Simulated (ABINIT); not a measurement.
# Te2W (P6_3/mmc): G0W0 in ABINIT against the bands in the screening

How does the gap of Te2W (P6_3/mmc) converge in the bands in the screening?

Method: PBEsol and many-body steps on it, plane waves, in ABINIT 10.8.3.

## 1. Set-up

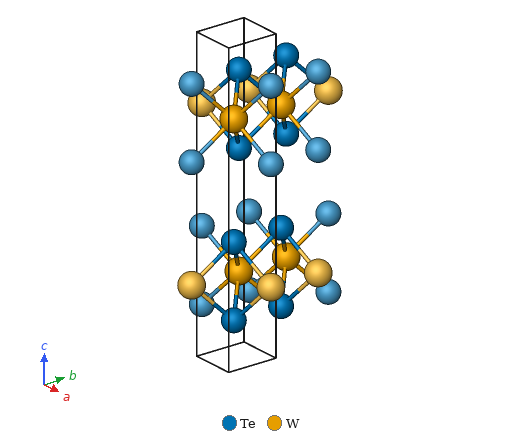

Start, viewed slightly off an axis; tellurium blue, tungsten orange. 1×2×1 cells are drawn. Some periodic images of atoms are drawn too.

The cell and positions are those that the Materials Project relaxed with its own functionals (PBE, PBE+U or r2SCAN), kept fixed. Spin-orbit coupling is left out unless a step names it.

## 2. Screening, 3×3×1 mesh, 54 bands, screening to 106.1 eV

This step: ABINIT 10.8.3; RPA screening on PBEsol, plane waves, norm-conserving pseudopotentials.

The RPA dielectric matrix is built and inverted for each q.

File run.abi:

```
acell 3*1.0 Angstrom
rprim 
  3.561546647824 -0.000000000006 0.000000000000
  -1.780773323907 3.084389873782 0.000000000000
  0.000000000000 0.000000000000 14.847225700000
ntypat 2
znucl 52 74
natom 6
typat 1 1 1 1 2 2
xred 
  0.333333333333 0.666666666667 0.870815100000
  0.666666666667 0.333333333333 0.129184900000
  0.666666666667 0.333333333333 0.370815100000
  0.333333333333 0.666666666667 0.629184900000
  0.333333333333 0.666666666667 0.250000000000
  0.666666666667 0.333333333333 0.750000000000
pp_dirpath "pseudos"
pseudos "Te.upf, W.upf"
ecut 34
ngkpt 3 3 1
nshiftk 1
shiftk 0 0 0
kptopt 1
chksymbreak 0
istwfk *1
occopt 1
irdwfk 1
optdriver 3
nband 54
ecuteps 3.9
inclvkb 2
awtr 1
symchi 1
indata_prefix "in"
outdata_prefix "out"
tmpdata_prefix "tmp"
```

Command:

```bash
$ OMP_NUM_THREADS=1 mpirun -n 4 abinit run.abi > log
```

What it wrote:

```text
.Version 10.8.3 of ABINIT. v10.8.2 released Aug 2026.

 Symmetries : space group P6_3/m m c (#194); Bravais hP (primitive hexag.)
[... echo of the input left out ...]
== DATASET  1 ==================================================================
-   mpi_nproc: 4, omp_nthreads: 1 (-1 if OMP is not activated)

--- !DatasetInfo
iteration_state: {dtset: 1, }
dimensions: {natom: 6, nkpt: 3, mband: 54, nsppol: 1, nspinor: 1, nspden: 1, mpw: 10443, }
cutoff_energies: {ecut:  34.0, pawecutdg:  -1.0, }
electrons: {nelect:   9.20000000E+01, charge:   0.00000000E+00, occopt:   1.00000000E+00, tsmear:   1.00000000E-02, }

 SCREENING: Calculation of the susceptibility and dielectric matrices

 Based on a program developped by R.W. Godby, V. Olevano, G. Onida, and L. Reining.
 Incorporated in ABINIT by V. Olevano, G.-M. Rignanese, and M. Torrent.
.Using double precision arithmetic ; gwpc =  8

[... cell and pseudopotentials left out ...]
--------------------------------------------------------------------------------

 ==== K-mesh for the wavefunctions ====
 Number of points in the irreducible wedge :     3
[... list of points left out ...]
 Together with 24 symmetry operations and time-reversal symmetry
 yields     9 points in the full Brillouin Zone.

 ==== Q-mesh for the screening function ====
 Number of points in the irreducible wedge :     3
[... list of points left out ...]
 Together with 24 symmetry operations and time-reversal symmetry
 yields     9 points in the full Brillouin Zone.

 setmesh: FFT mesh size selected  =    24x   24x  100
          total number of points  =        57600

 vcoul_init : cutoff-mode = AUXILIARY_FUNCTION
 q-points for optical limit:   1
     1)      0.000010    0.000020    0.000030

- screening: taking advantage of time-reversal symmetry
- Maximum band index for partially occupied states nbvw = 46
- Remaining bands to be divided among processors   nbcw = 8
- Number of bands treated by each node ~2

 Number of electrons calculated from density =   92.0000; Expected =   92.0000
 average of density, n =  0.083587
 r_s =    1.4188
 omega_plasma =   27.8885 [eV]

 calculating chi0 at frequencies [eV] :
  1    0.000000E+00    0.000000E+00
  2    0.000000E+00    2.788846E+01

--------------------------------------------------------------------------------
  q-point number  1        q = ( 0.000000, 0.000000, 0.000000) [r.l.u.]
--------------------------------------------------------------------------------
[... chi0 elements left out ...]
 For q-point:  0.000010 0.000020 0.000030
  dielectric constant =  24.6933
  dielectric constant without local fields =  29.5862

  Average fulfillment of the sum rule on Im[epsilon] for q-point    1 :     18.47  [%]
[... wings left out ...]
  q-point number  2        q = ( 0.333333, 0.000000, 0.000000) [r.l.u.]
--------------------------------------------------------------------------------
[... chi0 elements left out ...]
  Average fulfillment of the sum rule on Im[epsilon] for q-point    2 :     13.48  [%]

 [... 1 further q-points ...]
```

Elapsed: 12 s, on 4 MPI ranks of Arm Neoverse V1, shared host; peak memory 1.4 GiB; 46 s of CPU time.

This step gave:

```yaml
eps_infinity_with_local_fields_on_this_mesh_along_the_program_s_q_direction: 24.69
the_same_without_local_fields: 29.59
plasma_frequency: 27.89 eV
plane_waves_in_the_screening_matrix: 367
```

Local fields lower ε∞ by 17 %. On a Γ-centred mesh this coarse the value itself is usually too large, while a short band sum pulls it down.

## 3. 54 bands

This step: G0W0 on PBEsol, plane waves, norm-conserving pseudopotentials.

run.abi, as its differences from that of step 2:

```diff
@@ -27,8 +27,17 @@
 irdwfk 1
-optdriver 3
-nband 54
+optdriver 4
+nband 139
+gwcalctyp 0
+ecutsigx 34
+symsigma 1
+nkptgw 2
+kptgw 
+  0.3333333333 0.3333333333 0.0000000000
+  0.0000000000 0.0000000000 0.0000000000
+bdgw 
+  45 48
+  45 48
 ecuteps 3.9
-inclvkb 2
-awtr 1
-symchi 1
+irdscr 1
+ppmodel 1
 indata_prefix "in"
```

What it wrote:

```text
.Version 10.8.3 of ABINIT. v10.8.2 released Aug 2026.

 Symmetries : space group P6_3/m m c (#194); Bravais hP (primitive hexag.)
[... echo of the input left out ...]
== DATASET  1 ==================================================================
-   mpi_nproc: 4, omp_nthreads: 1 (-1 if OMP is not activated)

--- !DatasetInfo
iteration_state: {dtset: 1, }
dimensions: {natom: 6, nkpt: 3, mband: 139, nsppol: 1, nspinor: 1, nspden: 1, mpw: 10443, }
cutoff_energies: {ecut:  34.0, pawecutdg:  -1.0, }
electrons: {nelect:   9.20000000E+01, charge:   0.00000000E+00, occopt:   1.00000000E+00, tsmear:   1.00000000E-02, }

 SIGMA: Calculation of the GW corrections

 Based on a program developped by R.W. Godby, V. Olevano, G. Onida, and L. Reining.
 Incorporated in ABINIT by V. Olevano, G.-M. Rignanese, and M. Torrent.
.Using double precision arithmetic ; gwpc =  8

[... cell and pseudopotentials left out ...]
--------------------------------------------------------------------------------

 ==== K-mesh for the wavefunctions ====
 Number of points in the irreducible wedge :     3
[... list of points left out ...]
 Together with 24 symmetry operations and time-reversal symmetry
 yields     9 points in the full Brillouin Zone.

 ==== Q-mesh for screening function ====
 Number of points in the irreducible wedge :     3
[... list of points left out ...]
 Together with 24 symmetry operations and time-reversal symmetry
 yields     9 points in the full Brillouin Zone.

 vcoul_init : cutoff-mode = AUXILIARY_FUNCTION
 q-points for optical limit:   1
     1)      0.000010    0.000020    0.000030
 setmesh: FFT mesh size selected  =    32x   32x  150
          total number of points  =       153600

 Number of electrons calculated from density =   92.0000; Expected =   92.0000
 average of density, n =  0.083587
 r_s =    1.4188
 omega_plasma =   27.8885 [eV]

 === KS Band Gaps ===
  >>>> For spin  1
   Minimum direct gap =   0.9397 [eV], located at k-point      :   0.3333  0.3333  0.0000
   Fundamental gap    =   0.9397 [eV], Top of valence bands at :   0.3333  0.3333  0.0000
                                       Bottom of conduction at :   0.3333  0.3333  0.0000
 SIGMA fundamental parameters:
 PLASMON POLE MODEL  1
 number of plane-waves for SigmaX                10399
 number of plane-waves for SigmaC and W            367
 number of plane-waves for wavefunctions         10399
 number of bands                                   139
 number of independent spin polarizations            1
 number of spinorial components                      1
 number of k-points in IBZ                           3
 number of q-points in IBZ                           3
 number of symmetry operations                      24
 number of k-points in BZ                            9
 number of q-points in BZ                            9
 number of frequencies for dSigma/dE                 9
 frequency step for dSigma/dE [eV]                0.25
 number of omega for Sigma on real axis              0
 max omega for Sigma on real axis  [eV]           0.00
 zcut for avoiding poles [eV]                     0.10

 EPSILON^-1 parameters (SCR file):
 dimension of the eps^-1 matrix on file            367
 dimension of the eps^-1 matrix used               367
 number of plane-waves for wavefunctions         10399
 number of bands                                    54
 number of q-points in IBZ                           3
 number of frequencies                               2
 number of real frequencies                          1
 number of imag frequencies                          1

 matrix elements of self-energy operator (all in [eV])

 Perturbative Calculation

--- !SelfEnergy_ee
iteration_state: {dtset: 1, }
kpoint     : [   0.333,    0.333,    0.000, ]
spin       : 1
KS_gap     :    0.940
QP_gap     :    1.611
Delta_QP_KS:    0.672
data: !SigmaeeData |
     Band     E0 <VxcDFT>   SigX SigC(E0)      Z dSigC/dE  Sig(E)    E-E0       E
       45   7.168 -14.377 -15.386   1.817   0.724  -0.381 -13.792   0.585   7.753
       46   7.323 -14.879 -15.848   1.787   0.723  -0.383 -14.287   0.591   7.914
       47   8.263 -15.555 -10.612  -3.165   0.710  -0.408 -14.292   1.263   9.525
       48   8.263 -15.555 -10.612  -3.165   0.710  -0.408 -14.292   1.263   9.525

--- !SelfEnergy_ee
iteration_state: {dtset: 1, }
kpoint     : [   0.000,    0.000,    0.000, ]
spin       : 1
KS_gap     :    3.023
QP_gap     :    3.038
Delta_QP_KS:    0.015
data: !SigmaeeData |
     Band     E0 <VxcDFT>   SigX SigC(E0)      Z dSigC/dE  Sig(E)    E-E0       E
       45   6.478 -13.801 -14.633   1.684   0.721  -0.387 -13.186   0.615   7.092
       46   7.254 -15.013 -15.556   1.407   0.728  -0.374 -14.384   0.629   7.882
       47  10.277 -13.982 -10.386  -2.746   0.758  -0.320 -13.338   0.644  10.921
       48  10.277 -13.982 -10.386  -2.746   0.758  -0.320 -13.338   0.644  10.921

== END DATASET(S) ==============================================================
================================================================================

 -outvars: echo values of variables after computation  --------
           etotal      0.0000000000E+00
            nband         139
             nkpt           3
          spgroup         194
 [... the other variables as echoed above ...]

 Calculation completed.
```

The job ended after 14 s (4 MPI ranks; peak memory 1.1 GiB).

This step gave:

| Quantity | Value |
| --- | --- |
| G0W0 gap on the points computed | 1.611 eV |
| starting gap on the mesh | 0.9396 eV |
| k of the valence top | 0.3333, 0.3333, 0 |
| k of the conduction bottom | 0.3333, 0.3333, 0 |
| Z at the valence top | 0.723 |
| Z at the conduction bottom | 0.71 |
| least direct G0W0 gap on the computed points | 1.611 eV |

## 4. Screening, 3×3×1 mesh, 67 bands, screening to 106.1 eV

This step: RPA screening on PBEsol, plane waves, norm-conserving pseudopotentials.

run.abi, as its differences from that of step 3:

```diff
@@ -27,17 +27,8 @@
 irdwfk 1
-optdriver 4
-nband 139
-gwcalctyp 0
-ecutsigx 34
-symsigma 1
-nkptgw 2
-kptgw 
-  0.3333333333 0.3333333333 0.0000000000
-  0.0000000000 0.0000000000 0.0000000000
-bdgw 
-  45 48
-  45 48
+optdriver 3
+nband 67
 ecuteps 3.9
-irdscr 1
-ppmodel 1
+inclvkb 2
+awtr 1
+symchi 1
 indata_prefix "in"
```

What it wrote:

```text
.Version 10.8.3 of ABINIT. v10.8.2 released Aug 2026.

 Symmetries : space group P6_3/m m c (#194); Bravais hP (primitive hexag.)
[... echo of the input left out ...]
== DATASET  1 ==================================================================
-   mpi_nproc: 4, omp_nthreads: 1 (-1 if OMP is not activated)

--- !DatasetInfo
iteration_state: {dtset: 1, }
dimensions: {natom: 6, nkpt: 3, mband: 67, nsppol: 1, nspinor: 1, nspden: 1, mpw: 10443, }
cutoff_energies: {ecut:  34.0, pawecutdg:  -1.0, }
electrons: {nelect:   9.20000000E+01, charge:   0.00000000E+00, occopt:   1.00000000E+00, tsmear:   1.00000000E-02, }

 SCREENING: Calculation of the susceptibility and dielectric matrices

 Based on a program developped by R.W. Godby, V. Olevano, G. Onida, and L. Reining.
 Incorporated in ABINIT by V. Olevano, G.-M. Rignanese, and M. Torrent.
.Using double precision arithmetic ; gwpc =  8

[... cell and pseudopotentials left out ...]
--------------------------------------------------------------------------------

 ==== K-mesh for the wavefunctions ====
 Number of points in the irreducible wedge :     3
[... list of points left out ...]
 Together with 24 symmetry operations and time-reversal symmetry
 yields     9 points in the full Brillouin Zone.

 ==== Q-mesh for the screening function ====
 Number of points in the irreducible wedge :     3
[... list of points left out ...]
 Together with 24 symmetry operations and time-reversal symmetry
 yields     9 points in the full Brillouin Zone.

 setmesh: FFT mesh size selected  =    24x   24x  100
          total number of points  =        57600

 vcoul_init : cutoff-mode = AUXILIARY_FUNCTION
 q-points for optical limit:   1
     1)      0.000010    0.000020    0.000030

- screening: taking advantage of time-reversal symmetry
- Maximum band index for partially occupied states nbvw = 46
- Remaining bands to be divided among processors   nbcw = 21
- Number of bands treated by each node ~5

 Number of electrons calculated from density =   92.0000; Expected =   92.0000
 average of density, n =  0.083587
 r_s =    1.4188
 omega_plasma =   27.8885 [eV]

 calculating chi0 at frequencies [eV] :
  1    0.000000E+00    0.000000E+00
  2    0.000000E+00    2.788846E+01

--------------------------------------------------------------------------------
  q-point number  1        q = ( 0.000000, 0.000000, 0.000000) [r.l.u.]
--------------------------------------------------------------------------------
[... chi0 elements left out ...]
 For q-point:  0.000010 0.000020 0.000030
  dielectric constant =  27.0922
  dielectric constant without local fields =  31.7652

  Average fulfillment of the sum rule on Im[epsilon] for q-point    1 :     35.74  [%]
[... wings left out ...]
  q-point number  2        q = ( 0.333333, 0.000000, 0.000000) [r.l.u.]
--------------------------------------------------------------------------------
[... chi0 elements left out ...]
  Average fulfillment of the sum rule on Im[epsilon] for q-point    2 :     25.54  [%]

 [... 1 further q-points ...]
```

Wall time 21 s (4 MPI ranks); peak memory 1.5 GiB; 84 s of CPU time.

This step gave:

```yaml
eps_infinity_with_local_fields_on_this_mesh_along_the_program_s_q_direction: 27.09
the_same_without_local_fields: 31.77
plasma_frequency: 27.89 eV
plane_waves_in_the_screening_matrix: 367
```

## 5. 67 bands

The self-energy is evaluated for the states that the input lists, and the levels follow from it, in one-shot runs by the linearised quasiparticle equation.

This step: G0W0 on PBEsol, plane waves, norm-conserving pseudopotentials.

run.abi, as its differences from that of step 4:

```diff
@@ -27,8 +27,17 @@
 irdwfk 1
-optdriver 3
-nband 67
+optdriver 4
+nband 139
+gwcalctyp 0
+ecutsigx 34
+symsigma 1
+nkptgw 2
+kptgw 
+  0.3333333333 0.3333333333 0.0000000000
+  0.0000000000 0.0000000000 0.0000000000
+bdgw 
+  45 48
+  45 48
 ecuteps 3.9
-inclvkb 2
-awtr 1
-symchi 1
+irdscr 1
+ppmodel 1
 indata_prefix "in"
```

What it wrote:

```text
.Version 10.8.3 of ABINIT. v10.8.2 released Aug 2026.

 Symmetries : space group P6_3/m m c (#194); Bravais hP (primitive hexag.)
[... echo of the input left out ...]
== DATASET  1 ==================================================================
-   mpi_nproc: 4, omp_nthreads: 1 (-1 if OMP is not activated)

--- !DatasetInfo
iteration_state: {dtset: 1, }
dimensions: {natom: 6, nkpt: 3, mband: 139, nsppol: 1, nspinor: 1, nspden: 1, mpw: 10443, }
cutoff_energies: {ecut:  34.0, pawecutdg:  -1.0, }
electrons: {nelect:   9.20000000E+01, charge:   0.00000000E+00, occopt:   1.00000000E+00, tsmear:   1.00000000E-02, }

 SIGMA: Calculation of the GW corrections

 Based on a program developped by R.W. Godby, V. Olevano, G. Onida, and L. Reining.
 Incorporated in ABINIT by V. Olevano, G.-M. Rignanese, and M. Torrent.
.Using double precision arithmetic ; gwpc =  8

[... cell and pseudopotentials left out ...]
--------------------------------------------------------------------------------

 ==== K-mesh for the wavefunctions ====
 Number of points in the irreducible wedge :     3
[... list of points left out ...]
 Together with 24 symmetry operations and time-reversal symmetry
 yields     9 points in the full Brillouin Zone.

 ==== Q-mesh for screening function ====
 Number of points in the irreducible wedge :     3
[... list of points left out ...]
 Together with 24 symmetry operations and time-reversal symmetry
 yields     9 points in the full Brillouin Zone.

 vcoul_init : cutoff-mode = AUXILIARY_FUNCTION
 q-points for optical limit:   1
     1)      0.000010    0.000020    0.000030
 setmesh: FFT mesh size selected  =    32x   32x  150
          total number of points  =       153600

 Number of electrons calculated from density =   92.0000; Expected =   92.0000
[...]
number of omega for Sigma on real axis              0
 max omega for Sigma on real axis  [eV]           0.00
 zcut for avoiding poles [eV]                     0.10

 EPSILON^-1 parameters (SCR file):
 dimension of the eps^-1 matrix on file            367
 dimension of the eps^-1 matrix used               367
 number of plane-waves for wavefunctions         10399
 number of bands                                    67
 number of q-points in IBZ                           3
 number of frequencies                               2
 number of real frequencies                          1
 number of imag frequencies                          1

 matrix elements of self-energy operator (all in [eV])

 Perturbative Calculation

--- !SelfEnergy_ee
iteration_state: {dtset: 1, }
kpoint     : [   0.333,    0.333,    0.000, ]
spin       : 1
KS_gap     :    0.940
QP_gap     :    1.545
Delta_QP_KS:    0.606
data: !SigmaeeData |
     Band     E0 <VxcDFT>   SigX SigC(E0)      Z dSigC/dE  Sig(E)    E-E0       E
       45   7.168 -14.377 -15.386   1.688   0.755  -0.324 -13.864   0.513   7.681
       46   7.323 -14.879 -15.848   1.676   0.754  -0.326 -14.346   0.533   7.856
       47   8.263 -15.555 -10.612  -3.414   0.745  -0.342 -14.416   1.139   9.401
[...]
--- !SelfEnergy_ee
iteration_state: {dtset: 1, }
kpoint     : [   0.000,    0.000,    0.000, ]
spin       : 1
KS_gap     :    3.023
QP_gap     :    2.939
Delta_QP_KS:   -0.085
data: !SigmaeeData |
     Band     E0 <VxcDFT>   SigX SigC(E0)      Z dSigC/dE  Sig(E)    E-E0       E
[...]
47  10.277 -13.982 -10.386  -2.958   0.781  -0.280 -13.484   0.498  10.775
       48  10.277 -13.982 -10.386  -2.958   0.781  -0.280 -13.484   0.498  10.775

== END DATASET(S) ==============================================================
================================================================================

 -outvars: echo values of variables after computation  --------
           etotal      0.0000000000E+00
            nband         139
             nkpt           3
          spgroup         194
 [... the other variables as echoed above ...]

 Calculation completed.
```

Wall time 14 s (4 MPI ranks); peak memory 1.1 GiB; 55 s of CPU time.

Numbers from this step:

```yaml
g0w0_gap_on_the_points_computed: 1.545 eV
starting_gap_on_the_mesh: 0.9396 eV
k_of_the_valence_top: 0.3333, 0.3333, 0
k_of_the_conduction_bottom: 0.3333, 0.3333, 0
z_at_the_valence_top: 0.754
z_at_the_conduction_bottom: 0.745
least_direct_g0w0_gap_on_the_computed_points: 1.545 eV
```

The gap on the mesh goes from 0.94 eV to 1.54 eV, a correction of +0.61 eV.

(Continued in part 2 of 2.)

[Paths, hosts, dates, memory and timing lines, banners, echoed tables and standing remarks are left out of the program output.]

[Logs are printed without paths, hosts, clocks, repeated set-up lines and the standing remarks that a program may print on its own settings, such as how far it seeks lower states.]

[Runs of the session that timed out or met a known fault of the program may be left out.]

[Hosts, paths, dates, database ids (printed as entryN), source tags and the programs' standing remarks are cut or masked in the printed files.]

[G0W0 gaps are taken among the corrected bands and points alone; a level outside them can change the order at an edge.]

[Where the unnamed code stands beside ABINIT at settings called matched, ABINIT's density can come from a denser mesh and the files from another edition; pairs whose starting gaps differed by over 0.03 eV were left out, so agreement reads better than it is.]
